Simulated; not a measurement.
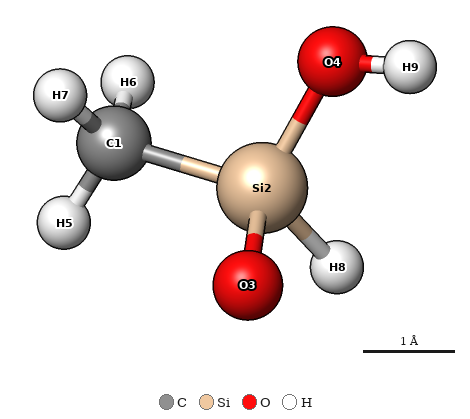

*The starting structure (ball-and-stick view, seen at a tilt; atoms are numbered from 1 in the order of the input).*

Bond lengths as drawn: C–H 1.09 Å, C–Si 1.85 Å, H–O 0.96 Å, H–Si 1.50 Å and O–Si 1.64 to 1.65 Å.

## CH₅O₂Si: molecular dynamics (part 1 of 3)

System: CH₅O₂Si, multiplicity 2, SMILES C[SiH]([O])O.
Method: UKS revPBE-d4/6-31G*.

The geometry comes from this level: PBE0-D4/def2-TZVP. Figures and captions count atoms from 1; the log counts them from 0 in places.

Output:
```
Functional definition: revPBE
  name "revPBE"
  cite "Zhang & Yang, Phys. Rev. Lett. 80, 890 (1998) doi:10.1103/PhysRevLett.80.890"
  cite "Perdew, Burke & Ernzerhof, Phys. Rev. Lett. 77, 3865 (1996) doi:10.1103/PhysRevLett.77.3865"
  parameter kappa = 1.245
  parameter beta = 0.06672455060314922
  exchange = pbe_x(kappa = kappa, mu = beta*pi^2/3)
  correlation = pbe_c(beta = beta)
867 factors; their error is unknown
mean field evaluation 1: about -13073.7238 eV, gradient 5.7e1 eV
mean field evaluation 2: about -13030.3788 eV, gradient 1.1e2 eV
mean field evaluation 4: about -13085.1868 eV, gradient 1.7e1 eV
mean field evaluation 8: about -13086.4424 eV, gradient 1.0e-1 eV
mean field evaluation 16: about -13086.3776 eV, gradient 2.3e-3 eV
mean field evaluation 32: about -13086.0560 eV, gradient 4.4e0 eV
mean field -13086.37756908 eV, -480.9155053983 hartree, gradient 1.1e-5 eV, S^2 0.752931; 4 other end points of the search recorded, 0 dependent functions left out
the calculation of the forces begins
reference -13086.37760712 eV, -480.9155067963 hartree; 21, 20 occupied and 53, 54 virtual orbitals, 867 factors
md step     0: t =     0.00 fs  T =  1000.0 K  F+E_penalty+E_count = -13086.86419654 eV  E_kin = 0.904820 eV  conserved = -13085.95937655 eV  (91 SCF iters)
these checks for a lower state are left out or cut short: starts, cluster_reference, orbital_swaps, neighbouring_geometries, increment
867 factors; their error is unknown
mean field -13086.25407269 eV, -480.9109669896 hartree, gradient 1.9e-5 eV, S^2 0.752892; 0 other end points of the search recorded, 0 dependent functions left out
the calculation of the forces begins
reference -13086.25411065 eV, -480.9109683847 hartree; 21, 20 occupied and 53, 54 virtual orbitals, 867 factors
md step     1: t =     2.00 fs  T =   894.9 K  F+E_penalty+E_count = -13086.74351816 eV  E_kin = 0.809719 eV  conserved = -13085.93380783 eV  (36 SCF iters, 9 dispersion substeps)
[... from here on the SCF iterations and repeated set-up lines of each step are left out, up to the last step ...]
md step     2: t =     4.00 fs  T =   808.7 K  F+E_penalty+E_count = -13086.68656356 eV  E_kin = 0.731711 eV  conserved = -13085.95493174 eV  (37 SCF iters, 9 dispersion substeps)
md step     3: t =     6.00 fs  T =   642.1 K  F+E_penalty+E_count = -13086.52365807 eV  E_kin = 0.580982 eV  conserved = -13085.94291713 eV  (37 SCF iters, 9 dispersion substeps)
md step     4: t =     8.00 fs  T =   508.8 K  F+E_penalty+E_count = -13086.38747135 eV  E_kin = 0.460395 eV  conserved = -13085.92759245 eV  (37 SCF iters, 9 dispersion substeps)
md step     5: t =    10.00 fs  T =   526.7 K  F+E_penalty+E_count = -13086.43287448 eV  E_kin = 0.476552 eV  conserved = -13085.95726902 eV  (35 SCF iters, 9 dispersion substeps)
md step     6: t =    12.00 fs  T =   469.4 K  F+E_penalty+E_count = -13086.35078037 eV  E_kin = 0.424681 eV  conserved = -13085.92763077 eV  (38 SCF iters, 9 dispersion substeps)
md step     7: t =    14.00 fs  T =   521.7 K  F+E_penalty+E_count = -13086.42517079 eV  E_kin = 0.472033 eV  conserved = -13085.95544364 eV  (37 SCF iters, 9 dispersion substeps)
md step     8: t =    16.00 fs  T =   513.2 K  F+E_penalty+E_count = -13086.40259860 eV  E_kin = 0.464374 eV  conserved = -13085.94152142 eV  (37 SCF iters, 9 dispersion substeps)
md step     9: t =    18.00 fs  T =   483.3 K  F+E_penalty+E_count = -13086.37321527 eV  E_kin = 0.437259 eV  conserved = -13085.94038538 eV  (44 SCF iters, 9 dispersion substeps)
md step    10: t =    20.00 fs  T =   498.3 K  F+E_penalty+E_count = -13086.39893998 eV  E_kin = 0.450861 eV  conserved = -13085.95381103 eV  (63 SCF iters, 9 dispersion substeps)
md step    11: t =    22.00 fs  T =   419.9 K  F+E_penalty+E_count = -13086.31137894 eV  E_kin = 0.379968 eV  conserved = -13085.93853412 eV  (78 SCF iters, 9 dispersion substeps)
md step    12: t =    24.00 fs  T =   398.1 K  F+E_penalty+E_count = -13086.29452122 eV  E_kin = 0.360238 eV  conserved = -13085.94282231 eV  (57 SCF iters, 9 dispersion substeps)
md step    13: t =    26.00 fs  T =   423.3 K  F+E_penalty+E_count = -13086.32334897 eV  E_kin = 0.382996 eV  conserved = -13085.95050075 eV  (114 SCF iters, 9 dispersion substeps)
md step    14: t =    28.00 fs  T =   408.4 K  F+E_penalty+E_count = -13086.29016647 eV  E_kin = 0.369531 eV  conserved = -13085.93259388 eV  (59 SCF iters, 9 dispersion substeps)
md step    15: t =    30.00 fs  T =   510.3 K  F+E_penalty+E_count = -13086.39689300 eV  E_kin = 0.461694 eV  conserved = -13085.94936637 eV  (57 SCF iters, 9 dispersion substeps)
md step    16: t =    32.00 fs  T =   557.6 K  F+E_penalty+E_count = -13086.43151817 eV  E_kin = 0.504542 eV  conserved = -13085.94391421 eV  (45 SCF iters, 9 dispersion substeps)
md step    17: t =    34.00 fs  T =   614.5 K  F+E_penalty+E_count = -13086.47796869 eV  E_kin = 0.556049 eV  conserved = -13085.94210300 eV  (37 SCF iters, 9 dispersion substeps)
md step    18: t =    36.00 fs  T =   677.6 K  F+E_penalty+E_count = -13086.54464321 eV  E_kin = 0.613130 eV  conserved = -13085.95547680 eV  (37 SCF iters, 9 dispersion substeps)
md step    19: t =    38.00 fs  T =   614.9 K  F+E_penalty+E_count = -13086.46531648 eV  E_kin = 0.556355 eV  conserved = -13085.93688486 eV  (37 SCF iters, 9 dispersion substeps)
md step    20: t =    40.00 fs  T =   618.8 K  F+E_penalty+E_count = -13086.47398652 eV  E_kin = 0.559882 eV  conserved = -13085.94600283 eV  (36 SCF iters, 9 dispersion substeps)
md step    21: t =    42.00 fs  T =   592.8 K  F+E_penalty+E_count = -13086.45477033 eV  E_kin = 0.536407 eV  conserved = -13085.95435952 eV  (36 SCF iters, 9 dispersion substeps)
md step    22: t =    44.00 fs  T =   496.6 K  F+E_penalty+E_count = -13086.34093499 eV  E_kin = 0.449309 eV  conserved = -13085.93149302 eV  (35 SCF iters, 9 dispersion substeps)
md step    23: t =    46.00 fs  T =   487.7 K  F+E_penalty+E_count = -13086.34485816 eV  E_kin = 0.441249 eV  conserved = -13085.94717730 eV  (34 SCF iters, 9 dispersion substeps)
md step    24: t =    48.00 fs  T =   491.0 K  F+E_penalty+E_count = -13086.33505932 eV  E_kin = 0.444269 eV  conserved = -13085.93824684 eV  (34 SCF iters, 9 dispersion substeps)
md step    25: t =    50.00 fs  T =   577.7 K  F+E_penalty+E_count = -13086.40847962 eV  E_kin = 0.522699 eV  conserved = -13085.93771047 eV  (33 SCF iters, 9 dispersion substeps)
md step    26: t =    52.00 fs  T =   687.5 K  F+E_penalty+E_count = -13086.52124393 eV  E_kin = 0.622035 eV  conserved = -13085.95666302 eV  (35 SCF iters, 9 dispersion substeps)
md step    27: t =    54.00 fs  T =   708.5 K  F+E_penalty+E_count = -13086.50630470 eV  E_kin = 0.641046 eV  conserved = -13085.92901349 eV  (35 SCF iters, 9 dispersion substeps)
md step    28: t =    56.00 fs  T =   830.5 K  F+E_penalty+E_count = -13086.63733070 eV  E_kin = 0.751454 eV  conserved = -13085.95678402 eV  (34 SCF iters, 9 dispersion substeps)
md step    29: t =    58.00 fs  T =   855.5 K  F+E_penalty+E_count = -13086.63526702 eV  E_kin = 0.774082 eV  conserved = -13085.94009232 eV  (35 SCF iters, 9 dispersion substeps)
md step    30: t =    60.00 fs  T =   841.3 K  F+E_penalty+E_count = -13086.61682084 eV  E_kin = 0.761192 eV  conserved = -13085.94273380 eV  (36 SCF iters, 9 dispersion substeps)
md step    31: t =    62.00 fs  T =   852.8 K  F+E_penalty+E_count = -13086.61946591 eV  E_kin = 0.771599 eV  conserved = -13085.94330729 eV  (36 SCF iters, 9 dispersion substeps)
md step    32: t =    64.00 fs  T =   854.2 K  F+E_penalty+E_count = -13086.61490379 eV  E_kin = 0.772924 eV  conserved = -13085.94596662 eV  (36 SCF iters, 9 dispersion substeps)
md step    33: t =    66.00 fs  T =   785.7 K  F+E_penalty+E_count = -13086.54085823 eV  E_kin = 0.710929 eV  conserved = -13085.94227170 eV  (37 SCF iters, 7 dispersion substeps)
md step    34: t =    68.00 fs  T =   663.7 K  F+E_penalty+E_count = -13086.42758737 eV  E_kin = 0.600537 eV  conserved = -13085.94693725 eV  (38 SCF iters, 7 dispersion substeps)
md step    35: t =    70.00 fs  T =   522.2 K  F+E_penalty+E_count = -13086.27971038 eV  E_kin = 0.472483 eV  conserved = -13085.93346857 eV  (37 SCF iters, 7 dispersion substeps)
md step    36: t =    72.00 fs  T =   488.0 K  F+E_penalty+E_count = -13086.25462611 eV  E_kin = 0.441578 eV  conserved = -13085.94490515 eV  (38 SCF iters, 7 dispersion substeps)
md step    37: t =    74.00 fs  T =   445.8 K  F+E_penalty+E_count = -13086.21001051 eV  E_kin = 0.403329 eV  conserved = -13085.94393146 eV  (38 SCF iters, 7 dispersion substeps)
md step    38: t =    76.00 fs  T =   365.6 K  F+E_penalty+E_count = -13086.13098653 eV  E_kin = 0.330772 eV  conserved = -13085.94233542 eV  (38 SCF iters, 7 dispersion substeps)
md step    39: t =    78.00 fs  T =   306.8 K  F+E_penalty+E_count = -13086.06992716 eV  E_kin = 0.277570 eV  conserved = -13085.93868779 eV  (39 SCF iters, 7 dispersion substeps)
md step    40: t =    80.00 fs  T =   290.2 K  F+E_penalty+E_count = -13086.04989888 eV  E_kin = 0.262563 eV  conserved = -13085.93756981 eV  (39 SCF iters, 7 dispersion substeps)
md step    41: t =    82.00 fs  T =   347.2 K  F+E_penalty+E_count = -13086.09614421 eV  E_kin = 0.314187 eV  conserved = -13085.93653816 eV  (37 SCF iters, 7 dispersion substeps)
md step    42: t =    84.00 fs  T =   481.5 K  F+E_penalty+E_count = -13086.21854330 eV  E_kin = 0.435677 eV  conserved = -13085.94330835 eV  (82 SCF iters, 7 dispersion substeps)
md step    43: t =    86.00 fs  T =   604.9 K  F+E_penalty+E_count = -13086.32519591 eV  E_kin = 0.547325 eV  conserved = -13085.94621087 eV  (36 SCF iters, 7 dispersion substeps)
md step    44: t =    88.00 fs  T =   644.6 K  F+E_penalty+E_count = -13086.34995553 eV  E_kin = 0.583259 eV  conserved = -13085.94430982 eV  (35 SCF iters, 7 dispersion substeps)
md step    45: t =    90.00 fs  T =   579.6 K  F+E_penalty+E_count = -13086.28654982 eV  E_kin = 0.524433 eV  conserved = -13085.94897626 eV  (36 SCF iters, 7 dispersion substeps)
md step    46: t =    92.00 fs  T =   445.9 K  F+E_penalty+E_count = -13086.13657736 eV  E_kin = 0.403425 eV  conserved = -13085.92790668 eV  (34 SCF iters, 7 dispersion substeps)
md step    47: t =    94.00 fs  T =   403.0 K  F+E_penalty+E_count = -13086.10297555 eV  E_kin = 0.364604 eV  conserved = -13085.93981081 eV  (36 SCF iters, 7 dispersion substeps)
md step    48: t =    96.00 fs  T =   407.6 K  F+E_penalty+E_count = -13086.09287265 eV  E_kin = 0.368787 eV  conserved = -13085.93205936 eV  (35 SCF iters, 7 dispersion substeps)
md step    49: t =    98.00 fs  T =   474.3 K  F+E_penalty+E_count = -13086.15758214 eV  E_kin = 0.429127 eV  conserved = -13085.94368981 eV  (34 SCF iters, 7 dispersion substeps)
these checks for a lower state are left out or cut short: starts, cluster_reference, orbital_swaps, neighbouring_geometries, increment
867 factors; their error is unknown
mean field -13085.69231504 eV, -480.8903227768 hartree, gradient 1.3e-5 eV, S^2 0.753676; 0 other end points of the search recorded, 0 dependent functions left out
the calculation of the forces begins
reference -13085.69235289 eV, -480.8903241679 hartree; 21, 20 occupied and 53, 54 virtual orbitals, 867 factors
867 factors; their error is unknown
mean field evaluation 512: about -13085.6923 eV, gradient 5.8e-3 eV
mean field -13085.69231504 eV, -480.8903227768 hartree, gradient 1.3e-5 eV, S^2 0.753676; 4 other end points of the search recorded, 0 dependent functions left out
the calculation of the forces begins
reference -13085.69235289 eV, -480.8903241679 hartree; 21, 20 occupied and 53, 54 virtual orbitals, 867 factors
md step    50: t =   100.00 fs  T =   517.1 K  F+E_penalty+E_count = -13086.18245226 eV  E_kin = 0.467907 eV  conserved = -13085.93807838 eV  (74 SCF iters, 7 dispersion substeps)
```

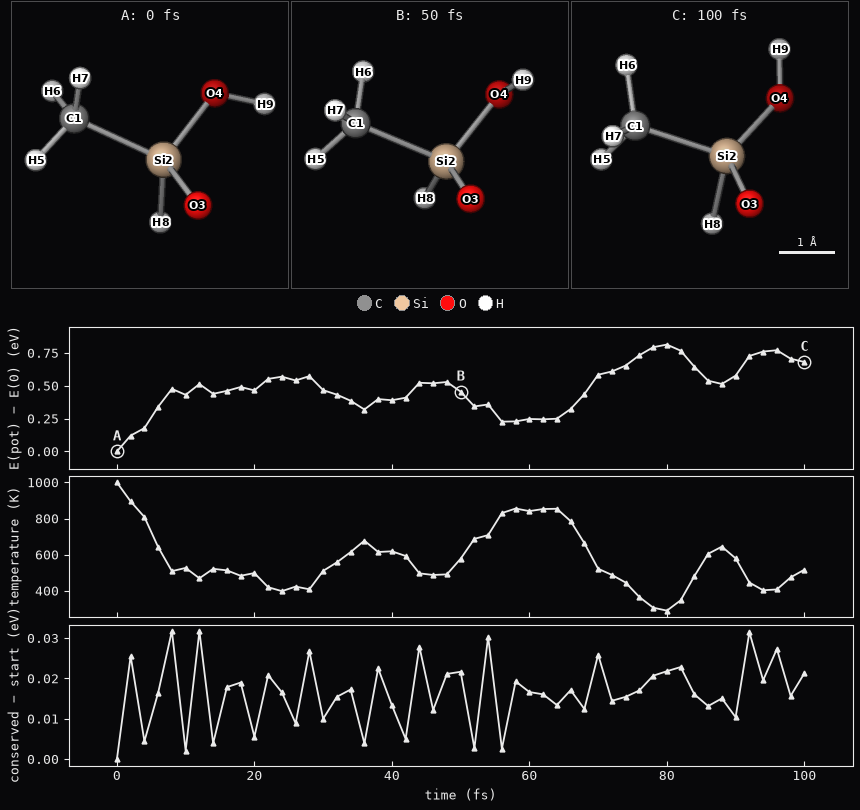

*Frames of the molecular dynamics (ball-and-stick, seen at a tilt) above the curves, on which the letters mark them.*

The trajectory kept here has 51 frames over 100 fs. The temperature starts at 1000 K, ranges from 290 to 1000 K and averages 576 K over the second half. The potential energy ends 0.682 eV above its first value. The conserved quantity stays within 0.032 eV. After an unweighted best fit of the last frame on the first, the root-mean-square displacement is 0.66 Å.

```
Total energy: -13086.18249012 eV, -480.9083363787 hartree
Atom 0 at     0.265086     1.222625     0.095554 Å, force     1.668945     1.863913    -0.888290 eV/Å
Atom 1 at    -0.184614    -0.560418     0.229256 Å, force    -1.443470     0.004005    -1.051313 eV/Å
Atom 2 at     0.015822    -0.801673     1.783757 Å, force     0.648609    -1.000037     2.056500 eV/Å
Atom 3 at     0.269937    -1.587357    -0.979752 Å, force    -1.069398    -0.482866     1.510821 eV/Å
Atom 4 at    -0.715243     1.671216    -0.044597 Å, force    -0.387933     0.468284    -0.501222 eV/Å
Atom 5 at     0.950715     1.420361    -0.796316 Å, force    -0.852042    -0.055021     0.661321 eV/Å
Atom 6 at     0.697575     1.800490     0.955847 Å, force    -0.075756    -0.939884    -0.247205 eV/Å
Atom 7 at    -1.753636    -0.549765     0.316172 Å, force     0.520309    -0.308793    -0.417110 eV/Å
Atom 8 at     0.780116    -1.563315    -1.768781 Å, force     0.990735     0.450398    -1.123500 eV/Å
Dipole moment:     0.208757     0.341511    -0.671044 e Å
```

Trajectory as extended XYZ (Å, eV, eV/Å), 49 of the 51 frames kept, from step=0 to step=50:
```
9
Properties=species:S:1:pos:R:3:forces:R:3 step=0 time_fs=0.0 energy=-13086.86420 temperature=1000.0
C     0.2444    1.2305   -0.0903   -0.0169   0.2693  -0.1158
Si   -0.2721   -0.5161    0.2452   -0.0907  -0.0677   0.5756
O     0.0277   -0.9675    1.8051   -0.0152  -0.0810   0.5375
O     0.4472   -1.4334   -0.9063    0.5747   0.3098  -1.0238
H    -0.2511    1.9151    0.5995   -0.1644   0.2253   0.2308
H    -0.0146    1.5046   -1.1151   -0.0781   0.1148  -0.3568
H     1.3250    1.3341    0.0275    0.3458   0.0045   0.0489
H    -1.7542   -0.7293    0.2771   -0.4362   0.0287   0.0042
H     0.3364   -2.3842   -0.8596   -0.1189  -0.8039   0.0994
9
Properties=species:S:1:pos:R:3:forces:R:3 step=1 time_fs=2.0 energy=-13086.74352 temperature=894.9
C     0.2615    1.2328   -0.0896   -1.4886  -0.1171   1.5704
Si   -0.2907   -0.5201    0.2399   -0.3203   0.4689   0.7805
O     0.0419   -0.9638    1.7855    0.0210  -0.1674   0.8558
O     0.4553   -1.4225   -0.8966    0.2852  -1.8016  -0.9773
H    -0.2597    1.9286    0.5976    0.0824  -0.1052  -0.1330
H     0.0255    1.4809   -1.0846   -0.2236   0.5731  -1.7838
H     1.3034    1.2949    0.0950    1.5068   0.1091   0.1177
H    -1.7787   -0.8164    0.3484   -0.1128   0.1609  -0.1283
H     0.3112   -2.3978   -0.7309    0.2498   0.8794  -0.3020
9
Properties=species:S:1:pos:R:3:forces:R:3 step=2 time_fs=4.0 energy=-13086.68656 temperature=808.7
C     0.2738    1.2348   -0.0839   -0.9844   0.1351   0.7164
Si   -0.3097   -0.5234    0.2356   -0.5111   0.8175   0.8163
O     0.0562   -0.9606    1.7680    0.0399  -0.2325   1.0980
O     0.4640   -1.4158   -0.8891    0.0140  -2.3692  -0.6977
H    -0.2652    1.9380    0.5906    0.1958  -0.1603  -0.2723
H     0.0571    1.4793   -1.1224    0.2490   0.3004  -0.4324
H     1.3394    1.2599    0.1671    0.2253   0.0803  -0.2288
H    -1.8074   -0.8973    0.4147    0.2731   0.3163  -0.2732
H     0.2956   -2.3777   -0.6138    0.4983   1.1123  -0.7263
9
Properties=species:S:1:pos:R:3:forces:R:3 step=3 time_fs=6.0 energy=-13086.52366 temperature=642.1
C     0.2830    1.2372   -0.0759   -0.0274   0.1072  -0.6076
Si   -0.3295   -0.5255    0.2325   -0.4658   1.0711   0.6658
O     0.0706   -0.9580    1.7532    0.0537  -0.2732   1.2593
O     0.4728   -1.4150   -0.8834   -0.0756  -1.1213  -0.7528
H    -0.2631    1.9413    0.5732    0.0894   0.1079  -0.1009
H     0.0982    1.4891   -1.1767    0.5683  -0.0713   1.1788
H     1.3841    1.2279    0.2304   -1.1222   0.1121  -0.6326
H    -1.8257   -0.9662    0.4706    0.5033   0.4466  -0.4044
H     0.2990   -2.3151   -0.5245    0.4764  -0.3791  -0.6057
9
Properties=species:S:1:pos:R:3:forces:R:3 step=4 time_fs=8.0 energy=-13086.38747 temperature=508.8
C     0.2921    1.2399   -0.0699    0.1288  -0.1962  -0.9780
Si   -0.3499   -0.5262    0.2302   -0.1843   1.1542   0.4138
O     0.0851   -0.9559    1.7414    0.0663  -0.2797   1.3420
O     0.4814   -1.4168   -0.8795   -0.1817   0.0452  -0.9166
H    -0.2576    1.9487    0.5520   -0.0535   0.3612   0.1079
H     0.1611    1.4962   -1.1860    0.4792  -0.1672   1.4034
H     1.3858    1.2003    0.2695   -1.1824   0.1465  -0.6395
H    -1.8245   -1.0179    0.5109    0.4984   0.5195  -0.4875
H     0.3207   -2.2669   -0.4583    0.4292  -1.5834  -0.2456
```

The run behind this (9 atoms in its input) took 47 s on 4 threads of AMD EPYC 7B13. The command was `dft run in.yaml --threads 4 --pin off --events-out ev --progress --plain --max-ram 10444MiB`. The host was shared with other jobs. The program was a development build.
